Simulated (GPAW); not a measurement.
## Energy-loss spectra of TePb at finite momentum

What would EELS show for TePb at finite q?

Calculated with GPAW 26.7.0; DFT, LDA, plane-wave PAW (GPAW data sets), scalar-relativistic, RPA, finite momentum transfer.

## (1) Starting point

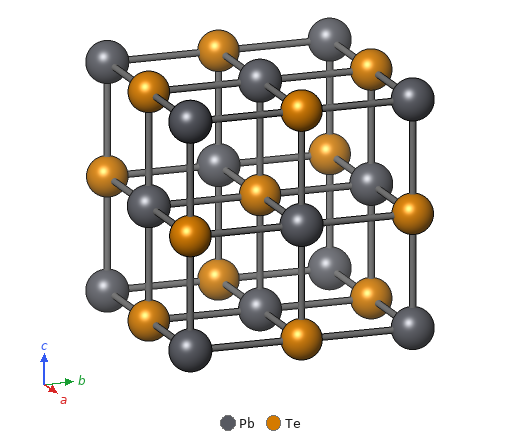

The cell as given, slightly off an axis (lead dark grey, tellurium orange). This picture shows the conventional cell, with its axes. Some periodic images of atoms are drawn too.

## (2) Ground state

First the ground state: is it a metal or has it a gap?

This step: DFT, LDA, plane-wave PAW (GPAW data sets), scalar-relativistic, ground state (GPAW 26.7.0).

The input, gs.py:

```python
from ase import Atoms
from ase.dft.bandgap import bandgap
from gpaw import GPAW, PW, FermiDirac

atoms = Atoms(['Pb', 'Te'],
              cell=[[0.000000000000, 3.231000000000, 3.231000000000],
                    [3.231000000000, 0.000000000000, 3.231000000000],
                    [3.231000000000, 3.231000000000, 0.000000000000]],
              scaled_positions=[[0.000000000000, 0.000000000000, 0.000000000000],
                                [0.500000000000, 0.500000000000, 0.500000000000]],
              pbc=[True, True, True])
atoms.calc = GPAW(mode=PW(400), xc='LDA', kpts={'size': (6, 6, 6), 'gamma': True},
                  occupations=FermiDirac(0.05), maxiter=150, txt='gs.txt')
print('energy (eV)', atoms.get_potential_energy())
print('Fermi level (eV)', atoms.calc.get_fermi_level())
print('valence electrons', atoms.calc.get_number_of_electrons())
print('gap (eV)', bandgap(atoms.calc, output=None)[0])
print('direct gap (eV)', bandgap(atoms.calc, direct=True, output=None)[0])
atoms.calc.write('gs.gpw')
```

Run with:

```console
> OMP_NUM_THREADS=1 python gs.py
```

Numbers of over 12 decimals in the logs are rounded to 6 here.

The program printed:

```text
__  _  _
 | _ |_)|_||  |
 |__||  | ||/\| - 26.7.0

Versions:
  Python: 3.12.14
  ASE:    3.29.0
  Numpy:  2.5.5
  Scipy:  1.18.1
  Libxc:  7.0.0

Input parameters:
  mode=PW(ecut=400.0),
  kpts=MonkhorstPack(size=(6, 6, 6), gamma=True),
  maxiter=150,
  occupations=Occupations(name='fermi-dirac', width=0.05, fixmagmom=False),
  xc=XC(name='LDA')

Diagonalizing LCAO Hamiltonian
Converting LCAO to pw mode

[...]
|          2 |       -11.265 |     2.000 |
|          3 |       -11.265 |     2.000 |
[...]
|         11 |         9.300 |     0.000 |
|         12 |         9.300 |     0.000 |

Gap: 0.617 eV
Transition (v -> c):
  (s=0, k=15, n=9, [0.50, 0.50, 0.50]) -> (s=0, k=15, n=10, [0.50, 0.50, 0.50])
No difference between direct/indirect transitions

--- standard output ---
energy (eV) -8.993924
Fermi level (eV) 5.644674
valence electrons 20.0
gap (eV) 0.616531
direct gap (eV) 0.616531
[key lines of the parts left out:]
Converged in 8 steps
Free energy:      -8.993954
dipole moment: (-27.419551, -27.419551, -27.419551)  # |e|*Ang
```

Wall time 5.6 s (1 thread of Arm Neoverse V2, shared host); peak memory 0.14 GiB.

Numbers from this step:

```
energy                 : -8.994 eV
Fermi energy           : 5.645 eV
gap on the k-mesh      : 0.6165 eV
direct gap on the mesh : 0.6165 eV
electrons              : 20
```

There is a gap, 0.62 eV on this mesh (points off the mesh can give less).

## (3) Bands for the response

At the fixed density, many empty bands are solved on the mesh of the response, since the spectrum sums over them.

This step: DFT, LDA, plane-wave PAW (GPAW data sets), scalar-relativistic, bands at fixed density (GPAW 26.7.0).

The input, nscf.py:

```python
from ase.dft.bandgap import bandgap
from gpaw import GPAW, FermiDirac

calc = GPAW('gs.gpw').fixed_density(kpts={'size': (16, 16, 16), 'gamma': True}, nbands=49, convergence={'bands': 43},
                                    occupations=FermiDirac(0.001), txt='nscf.txt')
print('gap (eV)', bandgap(calc, output=None)[0])
print('direct gap (eV)', bandgap(calc, direct=True, output=None)[0])
print('top band over the Fermi level (eV)', min(calc.get_eigenvalues(kpt=k)[42] for k in range(len(calc.get_ibz_k_points()))) - calc.get_fermi_level())
calc.write('full.gpw', mode='all')
```

Run with:

```console
> OMP_NUM_THREADS=1 python nscf.py
```

The program printed:

```text
Diagonalizing LCAO Hamiltonian
Converting LCAO to pw mode
convergence criteria:
- Maximum integral of absolute [eigenst]ate change: 4e-08 eV^2 / valence electron
maximum number of iterations: 150

SCF iterations
|iter     |      energy | eigst |  dens |
|iter:   1||             | +3.63 |       |
|iter:   2||             | +2.33 |       |
|iter:   3||             | +1.44 |       |
[...]
|iter:  14||             | -6.78 |       |
|iter:  15||             | -7.32 |       |
|iter:  16||             | -7.78c|       |
SCF steps: 16
  __  _  _
 | _ |_)|_||  |
 |__||  | ||/\| - 26.7.0

Versions:
  Python: 3.12.14
  ASE:    3.29.0
  Numpy:  2.5.5
  Scipy:  1.18.1
  Libxc:  7.0.0

Input parameters:
  mode=PW(ecut=400.0),
  convergence={'bands': 43},
  gpts=array([24, 24, 24]),
  kpts=MonkhorstPack(size=(16, 16, 16), gamma=True),
  maxiter=150,
  nbands=49,
  occupations=Occupations(name='fermi-dirac', width=0.001, fixmagmom=False),
  parallel={},
  xc=XC(name='LDA')

--- standard output ---
gap (eV) 0.616531
direct gap (eV) 0.616531
top band over the Fermi level (eV) 27.947852
```

The job ended after 3.9 min (1 thread; peak memory 0.32 GiB).

## (4) Loss at finite momentum

The inverse dielectric function at finite momentum is what electrons and inelastic X-rays measure.

This step: DFT, LDA, plane-wave PAW (GPAW data sets), scalar-relativistic, RPA, finite momentum transfer (GPAW 26.7.0).

The input, eels.py:

```python
import numpy as np
from gpaw.response.df import DielectricFunction

df = DielectricFunction('full.gpw', frequencies={'type': 'nonlinear', 'domega0': 0.03, 'omega2': 8},
                        ecut=50,
                        eta=0.1,
                        nbands=43,
                        txt='df.txt')
for i, q_c in enumerate([[0.0000000000, 0.1250000000, 0.0000000000], [0.0000000000, 0.2500000000, 0.0000000000], [0.0000000000, 0.5000000000, 0.0000000000]]):
    df.get_eels_spectrum(xc='RPA', q_c=np.array(q_c), filename=f'eels_{i}.csv')
```

Run with:

```console
> OMP_NUM_THREADS=1 python eels.py
```

The program printed:

```text
Using integrator: PointIntegrator
NonLinearFrequencyDescriptor(from 0.000 to 49.084 eV, 463 points)
Nonperiodic BCs:  [False False False]
Using integrator: PointIntegrator
NonLinearFrequencyDescriptor(from 0.000 to 49.084 eV, 463 points)
Nonperiodic BCs:  [False False False]

Calculating chi0 body with:
    Ground state adapter containing:
    Number of spins: 1
    Number of kpoints: 4096
    Number of irreducible kpoints: 145
    Number of completely occupied states: 10
    Number of partially occupied states: 10

    Linear response parametrization:
    q_c: [0.0, 0.125, 0.0]
    Number of frequency points: 463
    Planewave cutoff: 50.0
    Number of bands: 43
    Number of planewaves: 59
    Broadening (eta): 0.1

Integrating chi0 body.

Symmetries of q_c:
    Direct symmetries (Uq -> q): 6
    Indirect symmetries (TUq -> q): 0
In total 6 allowed symmetries.

816 groups of equivalent kpoints. 80.078125% reduction.

Integral kind: spectral function
```

Wall time 2.5 min (1 thread); peak memory 0.31 GiB.

This step gave:

- centre of weight of the strongest loss peak in the window: 14.19 eV

The loss function −Im 1/ε(q,E) has structure finer than the step of the table below, so its rows give means over 2.5 eV, whole bins alone (the curve runs from 0 to 27.8 eV). Peaks (eV: height): q = 0.21 Å⁻¹ 14.40: 2.59, 18.62: 1.06; q = 0.42 Å⁻¹ 14.77: 2.06, 20.82: 1.24; q = 0.84 Å⁻¹ 8.45: 0.693, 20.69: 1.68.

The momentum lies along (0.58, -0.58, 0.58); shown as far as the bands summed reach, 28 eV; sum at mesh points, not converged in k. Loss function −Im 1/ε(q,E) against energy loss; means over each step:

```
energy loss (eV)  q = 0.21 Å⁻¹  q = 0.42 Å⁻¹  q = 0.84 Å⁻¹
             2.5        0.0195        0.0191        0.0142
             5.0         0.165        0.0793        0.0857
             7.5         0.349         0.465         0.329
            10.0         0.611         0.539         0.486
            12.5          1.39          1.10         0.597
            15.0          1.85          1.70         0.903
            17.5         0.896         0.985          1.01
            20.0         0.946          1.10          1.50
            22.5         0.726         0.757         0.963
            25.0         0.412         0.400         0.463
```

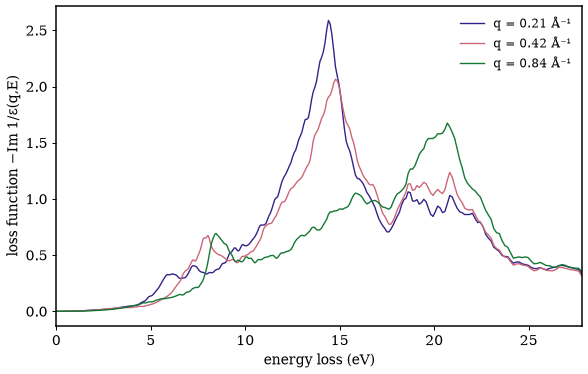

Loss function −Im 1/ε(q,E), plotted against energy loss.

## (5) Results

| Quantity | Value |
| --- | --- |
| centre of weight of the strongest loss peak in the window (loss at finite momentum, q = 0.21 per Å) | 14.2 eV |

At q = 0.21 Å⁻¹ the loss function has distinct maxima near 14.4 eV, 18.7 eV and 20.9 eV. Heights and fine structure depend on the k-mesh and the broadening typed. Spin-orbit coupling is left out although heavy atoms are present. The window ends at 28 eV, and stronger loss can lie above it. Excitons are missing, and the LDA gap sets the onset of loss too low as a rule.

[Machine, clock and banner lines and Python warnings are left out of the logs.]

[Logs are printed without paths, hosts, clocks, repeated set-up lines and the standing remarks that a program may print on its own settings, such as how far it seeks lower states.]

[Hosts, paths, dates, database ids (printed as entryN), source tags and the programs' standing remarks are cut or masked in the printed files.]
